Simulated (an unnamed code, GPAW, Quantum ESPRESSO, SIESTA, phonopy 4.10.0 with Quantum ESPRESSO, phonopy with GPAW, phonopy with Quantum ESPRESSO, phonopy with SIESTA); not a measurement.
## RbBr (Fm-3m): frozen phonons in the unit cell

Aim: the zone-centre modes of RbBr (Fm-3m) from the forces on displaced atoms, in more than one program.

Program: Quantum ESPRESSO 7.5. Level of theory: DFT LDA, scalar-relativistic, plane waves, JTH PAW pseudopotentials (first level). Results are calculated unless marked as measured.

The database entry behind the starting cell differs from later determinations by our own check (about 0.5 % short), so it need not match the best structure at ambient conditions.

**1. Starting point**

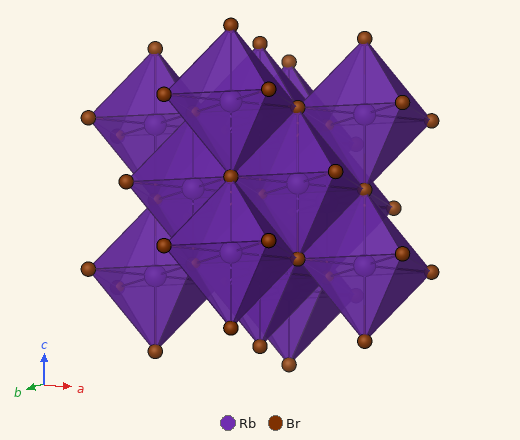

The cell as given, from a free direction (rubidium purple, bromine brown). This picture shows the conventional cell, with its axes. Some periodic images of atoms are drawn too.

**2. A first look**

A cheap run with smearing and empty bands tells whether the crystal has a gap, which sets the smearing width and the k meshes later on.

This step: DFT LDA, scalar-relativistic, plane waves, PAW; PAW set soft_1 (unnamed code).

Contents of input.yaml:

```yaml
crystal:
  lattice:
    - [0.0, 3.427, 3.427]
    - [3.427, 0.0, 3.427]
    - [3.427, 3.427, 0.0]
  atoms:
    - { symbol: Rb, position: [0.0, 0.0, 0.0] }
    - { symbol: Br, position: [0.5, 0.5, 0.5] }
kpoints:
  mp_grid: { grid: [4, 4, 4] }
hamiltonian:
  xc: lda
  pseudopotentials: { kind: paw, paw: { folder: soft_1 }, xc_functional: pbe }
scf:
  occupations: { method: gaussian, width: 0.1 }
output:
  forces: true
  stress: true
  eigenvalues: true
```

The run is started by

```
$ dft run input.yaml --threads 4 --pin off --max-ram 9216MiB --backend cpu --events-out ev --progress --plain --runs-dir out
```

Numbers of over 12 decimals in the logs are rounded to 6 here.

The program printed:

```text
Engine: dft, x86_64-unknown-linux-gnu
Pseudopotentials: kind: paw
Pseudopotential: Rb, paw, valence charge 9, recommended cutoff 420 eV (normal), soft_1/Rb.paw
Pseudopotential: Br, paw, valence charge 7, recommended cutoff 420 eV (normal), soft_1/Br.paw
Functional definition: SPW92
  exchange = slater_x
  correlation = pw_c
Crystal: 2 atoms, lattice volume = 80.496 Å³
Basis set: ecut = 420 eV, 1591 PW (Γ)
Bands: 12, of which v1, the nominal top of the filled ones, is band 8 counted from 1 (7 counted from 0)
Symmetry: 48 space group operations
Space group: Fm-3m (ITA 225), of the structure as read, at distance tolerance 4.3e-5 Å
k-points: 8 of 64
Non-local potential: Rb, projectors of the file, l = 0: 3, l = 1: 2, l = 2: 2
Non-local potential: Br, projectors of the file, l = 0: 2, l = 1: 2, l = 2: 2
PAW form: soft (Blöchl's): semilocal exchange-correlation on the pseudo side does not see the compensation charge
[...]
E_ewald      = -770.339449
  E_core_change = 0.477770  (= ΣΔE_core)
  E_smearing   = -0.000000  (= −TS)
  E_closure    = -0.000000  (closes the sum)
  Σ components = -5868.125190   (vs F -5868.125190, Δ=0.00e0)
--- Forces (eV/Å), atoms counted from 1 ---
  atom   1  Rb     0.00000000    -0.00000000     0.00000000
  atom   2  Br     0.00000000     0.00000000     0.00000000
  max |Σ_I F_I| component: 6.70e-30 eV/Å
--- Stress (GPa, compression-positive) ---
       -1.224897       0.000000      -0.000000
        0.000000      -1.224897      -0.000000
        0.000000      -0.000000      -1.224897
  P = ⅓ Tr σ = -1.2249 GPa (-12.249 kbar)
--- Band table (eV; the first three rows and the last of 8) ---
  k-point 0: bands = [... 4 lower, -7.4680, 0.9543, 0.9543, 0.9543, 4.9035, 7.9950, 7.9950, 7.9950]
  k-point 1: bands = [... 4 lower, -7.4482, 0.3472, 0.7599, 0.7599, 6.2120, 7.8185, 8.7228, 8.7228]
  k-point 2: bands = [... 4 lower, -7.4287, -0.1016, 0.5823, 0.5823, 7.4160, 8.3626, 10.2270, 10.2270]
  k-point 7: bands = [... 4 lower, -7.4522, 0.4332, 0.5863, 0.5863, 7.7409, 7.7409, 8.9183, 9.3150]
[key lines of the parts left out:]
SCF converged after 7 iterations
Free energy (F): -5868.125190 eV
Fermi energy:    2.930300 eV
```

Run time: 2.7 s. Hardware: 4 threads of Intel Xeon at 2.50GHz (Skylake/Cascade Lake), shared host; peak memory 0.31 GiB; 2.2 s of CPU time.

Worked out from the results:

| Property | Result |
| --- | --- |
| pressure | -1.225 GPa |
| gap on the k-mesh | 3.949 eV |
| volume per atom | 40.25 Å³ |

A gap of 3.9 eV opens on this mesh, so the crystal is taken as an insulator; the start stands at -1.2 GPa.

**3. Relaxing the cell, Quantum ESPRESSO LDA**

A level has its own equilibrium cell, which is sought here; levels that aren't relaxed below take the first one's cell. Plane waves with JTH PAW potentials: the basis doesn't move with the atoms and converges with the cutoff.

This step: DFT LDA, scalar-relativistic, plane waves, JTH PAW pseudopotentials (Quantum ESPRESSO 7.5).

Contents of relax.py:

```python
import os
import numpy as np
from ase.io import read, write
from ase.calculators.espresso import Espresso, EspressoProfile
from ase.constraints import FixSymmetry
from ase.optimize import BFGS
from ase.filters import FrechetCellFilter

def calculator(label):
    return Espresso(profile=EspressoProfile(command='mpirun -n 4 pw.x -nk 4', pseudo_dir=os.path.abspath('pseudo')), directory=label,
                    pseudopotentials={'Rb': 'Rb.upf', 'Br': 'Br.upf'}, kpts=(6, 6, 6),
                    input_data=dict(ecutwfc=54.0, ecutrho=270.0, occupations='smearing', smearing='gaussian', degauss=0.002, conv_thr=1e-10,
                                    mixing_beta=0.7, electron_maxstep=200, tprnfor=True, tstress=True))

atoms = read('POSCAR')
atoms.set_constraint(FixSymmetry(atoms, symprec=1e-3))
atoms.calc = calculator('relax')
opt = BFGS(FrechetCellFilter(atoms), trajectory='relax.traj')
if not opt.run(fmax=0.002, steps=80):
    raise RuntimeError('relaxation not converged')
print('cell', atoms.cell.cellpar().round(4), 'volume per atom', round(atoms.get_volume() / len(atoms), 4))
```

Contents of POSCAR:

```
Rb Br
 1.0000000000000000
     0.0000000000000000    3.4270000000000000    3.4270000000000000
     3.4270000000000000    0.0000000000000000    3.4270000000000000
     3.4270000000000000    3.4270000000000000    0.0000000000000000
 Rb  Br 
   1   1
Direct
  0.0000000000000000  0.0000000000000000 -0.0000000000000000
  0.5000000000000000  0.5000000000000000  0.5000000000000000
```

The run is started by

```
$ python relax.py
```

The program printed:

```text
[clock times left out]
Step          Energy          fmax
BFGS:    0    -5859.157628        0.281219
BFGS:    1    -5859.160892        0.260906
BFGS:    2    -5859.178988        0.039095
BFGS:    3    -5859.179344        0.004361
BFGS:    4    -5859.179349        0.000069
cell [ 4.7279  4.7279  4.7279 60.     60.     60.    ] volume per atom 37.3638
```

Hardware: 4 MPI ranks.

Relaxation path:

```
step  energy less that of the first step (eV)  volume (Å³)
   1                                   0.0000        80.50
   2                                  -0.0033        80.01
   3                                  -0.0214        74.05
   4                                  -0.0217        74.80
   5                                  -0.0217        74.73
```

```csv
"conventional cell, symmetrised",before,after,change
a (Å),6.854,6.686,-2.4 %
b (Å),6.854,6.686,-2.4 %
c (Å),6.854,6.686,-2.4 %
volume (Å³/atom),40.25,37.36,-7.2 %
```

Final coordinates:

```xyz
2
Lattice="0.0000 3.3431 3.3431 3.3431 0.0000 3.3431 3.3431 3.3431 0.0000" Properties=species:S:1:pos:R:3 pbc="T T T"
Rb    0.0000    0.0000    0.0000
Br    3.3431    3.3431    3.3431
```

Numbers from this step:

| Property | Result |
| --- | --- |
| volume per atom | 37.36 Å³ |

The cutoff is raised for this step, since the stress converges more slowly than the forces and a low one would shrink the cell.

**4. Forces on displaced atoms, Quantum ESPRESSO LDA (own cell)**

At the zone centre all cells move alike, so single atoms of the unit cell are moved, by 0.02 Å along the few directions that symmetry leaves unlike.

Contents of forces.py:

```python
import os
import numpy as np
from ase.io import read, write
from ase.calculators.espresso import Espresso, EspressoProfile
from glob import glob

def calculator(label):
    return Espresso(profile=EspressoProfile(command='mpirun -n 4 pw.x -nk 4', pseudo_dir=os.path.abspath('pseudo')), directory=label,
                    pseudopotentials={'Rb': 'Rb.upf', 'Br': 'Br.upf'}, kpts=(6, 6, 6),
                    input_data=dict(ecutwfc=40.0, ecutrho=200.0, occupations='smearing', smearing='gaussian', degauss=0.002, conv_thr=1e-10,
                                    mixing_beta=0.7, electron_maxstep=200, tprnfor=True, tstress=False))

forces = []
for name in sorted(glob('POSCAR-*')):
    atoms = read(name, format='vasp')
    atoms.calc = calculator(name.replace('POSCAR', 'disp'))
    forces.append(atoms.get_forces())
    print(name, 'energy', round(atoms.get_potential_energy(), 6), 'eV  largest force', round(float(abs(forces[-1]).max()), 5), 'eV/A', flush=True)
np.save('forces.npy', np.array(forces))
```

Contents of POSCAR:

```
Rb Br
 1.0000000000000000
     0.0000000000000000    3.3431065999999992    3.3431066000000009
     3.3431066000000009    0.0000000000000000    3.3431066000000009
     3.3431066000000009    3.3431065999999992    0.0000000000000000
 Rb  Br 
   1   1
Direct
  0.0000000000000000  0.0000000000000000  0.0000000000000000
  0.5000000000000000  0.4999999999999999  0.5000000000000000
```

Contents of displace.py:

```python
import phonopy
from phonopy.interface.calculator import read_crystal_structure, write_supercells_with_displacements

cell, info = read_crystal_structure('POSCAR', interface_mode='vasp')
ph = phonopy.Phonopy(cell, supercell_matrix=[1, 1, 1], primitive_matrix='P')
ph.generate_displacements(distance=0.02)
write_supercells_with_displacements('vasp', ph.supercell, ph.supercells_with_displacements)
ph.save('phonopy_disp.yaml')
print(len(ph.supercells_with_displacements), 'displaced supercells of', len(ph.supercell), 'atoms')
```

The run is started by

```
$ python displace.py
$ python forces.py
```

The program printed:

```text
POSCAR-001 energy -5859.177726 eV  largest force 0.02121 eV/A
POSCAR-002 energy -5859.177726 eV  largest force 0.02121 eV/A
```

The largest force component is 0.021 eV/Å. The forces are taken at 40 Ry, well under the cutoff of the relaxation, so they carry a larger basis error.

**5. From forces to phonons, Quantum ESPRESSO LDA (own cell)**

Forces over shifts give the constants, symmetry fills in the rest, and the drift of the forces is removed so that the acoustic modes vanish at Γ.

Contents of phonons.py:

```python
import numpy as np
import phonopy

ph = phonopy.load('phonopy_disp.yaml', produce_fc=False, is_nac=False)
f = np.load('forces.npy')
ph.forces = f - f.mean(axis=1, keepdims=True)
ph.produce_force_constants()
ph.symmetrize_force_constants()
ph.run_qpoints([[0, 0, 0]])
print('THz', np.round(ph.qpoints.frequencies[0], 3))
ph.set_irreps([0, 0, 0], degeneracy_tolerance=0.05)
ph.show_irreps()
```

The run is started by

```
$ python phonons.py
```

The program printed:

```text
THz [-0.     0.     0.     2.979  2.979  2.979]

-------------------------------
  Irreducible representations
-------------------------------
q-point: [0. 0. 0.]
Point group: m-3m
Point group at q-point: m-3m

Original rotation matrices:

     1         2         3         4         5         6
 --------  --------  --------  --------  --------  --------
  1  0  0  -1  0  0   1  1  1  -1 -1 -1   0  1  0   0 -1  0
  0  1  0   0 -1  0   0  0 -1   0  0  1   1  0  0  -1  0  0
  0  0  1   0  0 -1  -1  0  0   1  0  0  -1 -1 -1   1  1  1

     7         8         9        10        11        12
 --------  --------  --------  --------  --------  --------
  0  0 -1   0  0  1  -1 -1 -1   1  1  1   0 -1  0   0  1  0
  1  1  1  -1 -1 -1   0  0  1   0  0 -1  -1  0  0   1  0  0
  0 -1  0   0  1  0   0  1  0   0 -1  0   0  0 -1   0  0  1

    13        14        15        16        17        18
 --------  --------  --------  --------  --------  --------
  0  0  1   0  0 -1  -1  0  0   1  0  0   0  0  1   0  0 -1
 -1 -1 -1   1  1  1   0 -1  0   0  1  0   1  0  0  -1  0  0
  1  0  0  -1  0  0   1  1  1  -1 -1 -1   0  1  0   0 -1  0

    19        20        21        22        23        24
 --------  --------  --------  --------  --------  --------
 -1  0  0   1  0  0  -1 -1 -1   1  1  1   0 -1  0   0  1  0
  1  1  1  -1 -1 -1   0  1  0   0 -1  0   0  0 -1   0  0  1
  0  0 -1   0  0  1   1  0  0  -1  0  0   1  1  1  -1 -1 -1

    25        26        27        28        29        30
 --------  --------  --------  --------  --------  --------
  0  1  0   0 -1  0   0  0 -1   0  0  1   1  0  0  -1  0  0
 -1 -1 -1   1  1  1   0 -1  0   0  1  0   0  0  1   0  0 -1
  0  0  1   0  0 -1  -1  0  0   1  0  0  -1 -1 -1   1  1  1

    31        32        33        34        35        36
 --------  --------  --------  --------  --------  --------
  1  1  1  -1 -1 -1   0  1  0   0 -1  0   0  0 -1   0  0  1
[...]
37        38        39        40        41        42
 --------  --------  --------  --------  --------  --------
[...]
43        44        45        46        47        48
 --------  --------  --------  --------  --------  --------
[...]
Transformation matrix:

 0.000  0.500  0.500
 0.500  0.000  0.500
 0.500  0.500  0.000

Rotation matrices after transformation matrix:

     E         i        C4        S4       C4^2       sgh
 --------  --------  --------  --------  --------  --------
[...]
C4        S4       C4^2       sgh       C2        sgd
 --------  --------  --------  --------  --------  --------
[...]
C4^2       sgh       C2        sgd       C3        S6
 --------  --------  --------  --------  --------  --------
[...]
C2        sgd       C3        S6        C4        S4
 --------  --------  --------  --------  --------  --------
[...]
C3        S6        C2        sgd       C3        S6
 --------  --------  --------  --------  --------  --------
[...]
C4        S4        C3        S6        C4        S4
 --------  --------  --------  --------  --------  --------
[...]
0  1  0   0 -1  0   0  0  1   0  0 -1   0  0  1   0  0 -1
  1  0  0  -1  0  0   1  0  0  -1  0  0   0 -1  0   0  1  0

    C3        S6        C2        sgd       C3        S6
 --------  --------  --------  --------  --------  --------
  0 -1  0   0  1  0  -1  0  0   1  0  0   0 -1  0   0  1  0
  0  0  1   0  0 -1   0  0  1   0  0 -1   0  0 -1   0  0  1
 -1  0  0   1  0  0   0  1  0   0 -1  0   1  0  0  -1  0  0

    C2        sgd       C3        S6        C4        S4
 --------  --------  --------  --------  --------  --------
 -1  0  0   1  0  0   0  1  0   0 -1  0   1  0  0  -1  0  0
  0  0 -1   0  0  1   0  0 -1   0  0  1   0  0 -1   0  0  1
  0 -1  0   0  1  0  -1  0  0   1  0  0   0  1  0   0 -1  0

Character table:

  1 (  -0.000): T1u
    ( 3,   0.0) ( 3, 180.0) ( 1,   0.0) ( 1, 180.0) ( 1, 180.0) ( 1,   0.0)
    ( 1,   0.0) ( 1, 180.0) ( 1, 180.0) ( 1,   0.0) ( 1, 180.0) ( 1,   0.0)
    ( 1, 180.0) ( 1,   0.0) ( 1, 180.0) ( 1,   0.0) ( 0,   0.0) ( 0,   0.0)
    ( 1, 180.0) ( 1,   0.0) ( 0,   0.0) ( 0,   0.0) ( 1,   0.0) ( 1, 180.0)
    ( 0,   0.0) ( 0,   0.0) ( 1, 180.0) ( 1,   0.0) ( 0,   0.0) ( 0,   0.0)
    ( 1,   0.0) ( 1, 180.0) ( 0,   0.0) ( 0,   0.0) ( 1,   0.0) ( 1, 180.0)
    ( 0,   0.0) ( 0,   0.0) ( 1, 180.0) ( 1,   0.0) ( 0,   0.0) ( 0,   0.0)
    ( 1, 180.0) ( 1,   0.0) ( 0,   0.0) ( 0,   0.0) ( 1,   0.0) ( 1, 180.0)

  4 (   2.979): T1u
    ( 3,   0.0) ( 3, 180.0) ( 1,   0.0) ( 1, 180.0) ( 1, 180.0) ( 1,   0.0)
    ( 1,   0.0) ( 1, 180.0) ( 1, 180.0) ( 1,   0.0) ( 1, 180.0) ( 1,   0.0)
    ( 1, 180.0) ( 1,   0.0) ( 1, 180.0) ( 1,   0.0) ( 0,   0.0) ( 0,   0.0)
    ( 1, 180.0) ( 1,   0.0) ( 0,   0.0) ( 0,   0.0) ( 1,   0.0) ( 1, 180.0)
    ( 0,   0.0) ( 0,   0.0) ( 1, 180.0) ( 1,   0.0) ( 0,   0.0) ( 0,   0.0)
    ( 1,   0.0) ( 1, 180.0) ( 0,   0.0) ( 0,   0.0) ( 1,   0.0) ( 1, 180.0)
    ( 0,   0.0) ( 0,   0.0) ( 1, 180.0) ( 1,   0.0) ( 0,   0.0) ( 0,   0.0)
    ( 1, 180.0) ( 1,   0.0) ( 0,   0.0) ( 0,   0.0) ( 1,   0.0) ( 1, 180.0)
```

Worked out from the results:

| Property | Result |
| --- | --- |
| highest optical zone-centre mode (no LO-TO term) | 99.38 cm⁻¹ |
| lowest optical zone-centre mode | 99.38 cm⁻¹ |

No LO-TO term; unit eigenvectors of the mass-weighted matrix. The modes at Γ (shares of kinetic energy by element, %):

```
mode  frequency (cm⁻¹)  symmetry  Rb %  Br %
   1               0.0       T1u    52    48
   2               0.0       T1u    52    48
   3               0.0       T1u    52    48
   4              99.4       T1u    48    52
   5              99.4       T1u    48    52
   6              99.4       T1u    48    52
```

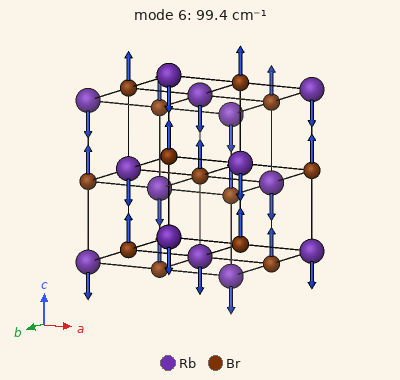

Displacement patterns of mode 6 at Γ; arrows are exaggerated. Some periodic images of atoms are drawn too.

The lowest optical mode at Γ lies at 99 cm⁻¹.

**6. The level's own cell, GPAW LDA**

A level has its own equilibrium cell, which is sought here; levels that aren't relaxed below take the first one's cell. Plane waves don't move with the atoms and converge with the cutoff; the PAW setups add fixed atomic parts.

This step: DFT LDA, scalar-relativistic, plane waves, GPAW PAW setups (GPAW 26.7.0).

Contents of relax.py:

```python
import os
import numpy as np
from ase.io import read, write
from gpaw import GPAW, PW, FermiDirac
from ase.constraints import FixSymmetry
from ase.optimize import BFGS
from ase.filters import FrechetCellFilter

def calculator(label):
    return GPAW(mode=PW(650), xc='LDA', kpts={'size': (6, 6, 6), 'gamma': True}, occupations=FermiDirac(0.01),
                convergence={'forces': 1e-4, 'density': 1e-7}, maxiter=200, txt=label + '.txt')

atoms = read('POSCAR')
atoms.set_constraint(FixSymmetry(atoms, symprec=1e-3))
atoms.calc = calculator('relax')
opt = BFGS(FrechetCellFilter(atoms), trajectory='relax.traj')
if not opt.run(fmax=0.002, steps=80):
    raise RuntimeError('relaxation not converged')
print('cell', atoms.cell.cellpar().round(4), 'volume per atom', round(atoms.get_volume() / len(atoms), 4))
```

POSCAR is that of step 4.

The run is started by

```
$ mpirun -n 4 gpaw python relax.py
```

The program printed:

```text
[clock times left out]
Step          Energy          fmax
BFGS:    0       -6.699281        0.028819
BFGS:    1       -6.699315        0.026227
BFGS:    2       -6.699399        0.000307
cell [ 4.7171  4.7171  4.7171 60.     60.     60.    ] volume per atom 37.1081
cell [ 4.7171  4.7171  4.7171 60.     60.     60.    ] volume per atom 37.1081
cell [ 4.7171  4.7171  4.7171 60.     60.     60.    ] volume per atom 37.1081
cell [ 4.7171  4.7171  4.7171 60.     60.     60.    ] volume per atom 37.1081
```

Relaxation path:

```csv
step,energy less that of the first step (eV),volume (Å³)
1,0.0000,74.73
2,0.0000,74.68
3,-0.0001,74.22
```

```csv
"conventional cell, symmetrised",before,after,change
a (Å),6.686,6.671,-0.2 %
b (Å),6.686,6.671,-0.2 %
c (Å),6.686,6.671,-0.2 %
volume (Å³/atom),37.36,37.11,-0.7 %
```

Final coordinates:

```cif
data_structure
_symmetry_space_group_name_H-M 'P 1'
_symmetry_Int_Tables_number 1
_cell_length_a 4.7171
_cell_length_b 4.7171
_cell_length_c 4.7171
_cell_angle_alpha 60.000
_cell_angle_beta 60.000
_cell_angle_gamma 60.000
_cell_volume 74.22
loop_
_atom_site_label
_atom_site_type_symbol
_atom_site_fract_x
_atom_site_fract_y
_atom_site_fract_z
_atom_site_occupancy
Rb1 Rb 0.00000 0.00000 0.00000 1
Br2 Br 0.50000 0.50000 0.50000 1
```

Worked out from the results:

```
volume per atom : 37.11 Å³
```

Its volume is 0.7 % below that of the first level. The cutoff is raised for this step, since the stress converges more slowly than the forces and a low one would shrink the cell.

**7. Displaced cells, GPAW LDA (own cell)**

Contents of forces.py:

```python
import os
import numpy as np
from ase.io import read, write
from gpaw import GPAW, PW, FermiDirac
from glob import glob
from ase.parallel import parprint, world

def calculator(label):
    return GPAW(mode=PW(600), xc='LDA', kpts={'size': (6, 6, 6), 'gamma': True}, occupations=FermiDirac(0.01),
                convergence={'forces': 1e-4, 'density': 1e-7}, maxiter=200, txt=label + '.txt')

forces = []
for name in sorted(glob('POSCAR-*')):
    atoms = read(name, format='vasp')
    atoms.calc = calculator(name.replace('POSCAR', 'disp'))
    forces.append(atoms.get_forces())
    parprint(name, 'energy', round(atoms.get_potential_energy(), 6), 'eV  largest force', round(float(abs(forces[-1]).max()), 5), 'eV/A', flush=True)
if world.rank == 0:
    np.save('forces.npy', np.array(forces))
```

Contents of POSCAR:

```
Rb Br
 1.0000000000000000
     0.0000000000000000    3.3354630000000034    3.3354630000000003
     3.3354629999999994    0.0000000000000000    3.3354629999999998
     3.3354629999999994    3.3354630000000030    0.0000000000000000
 Rb  Br 
   1   1
Direct
  0.0000000000000000  0.0000000000000000  0.0000000000000000
  0.5000000000000001  0.4999999999999999  0.5000000000000000
```

displace.py is that of step 4.

The run is started by

```
$ python displace.py
$ mpirun -n 4 gpaw python forces.py
```

The program printed:

```text
POSCAR-001 energy -6.697561 eV  largest force 0.02139 eV/A
POSCAR-002 energy -6.697561 eV  largest force 0.02139 eV/A
```

Numbers from this step:

```yaml
net_force_left_over_by_displaced_cell: 0, 0 eV/Å
```

The largest force component is 0.021 eV/Å.

(Part 1 of 2 ends here.)

[Host names and launcher messages were left out of these logs when they were recorded.]

[Logs are printed without paths, hosts, clocks, repeated set-up lines and the standing remarks that a program may print on its own settings, such as how far it seeks lower states.]

[Hosts, paths, dates, database ids (printed as entryN), source tags and the programs' standing remarks are cut or masked in the printed files.]
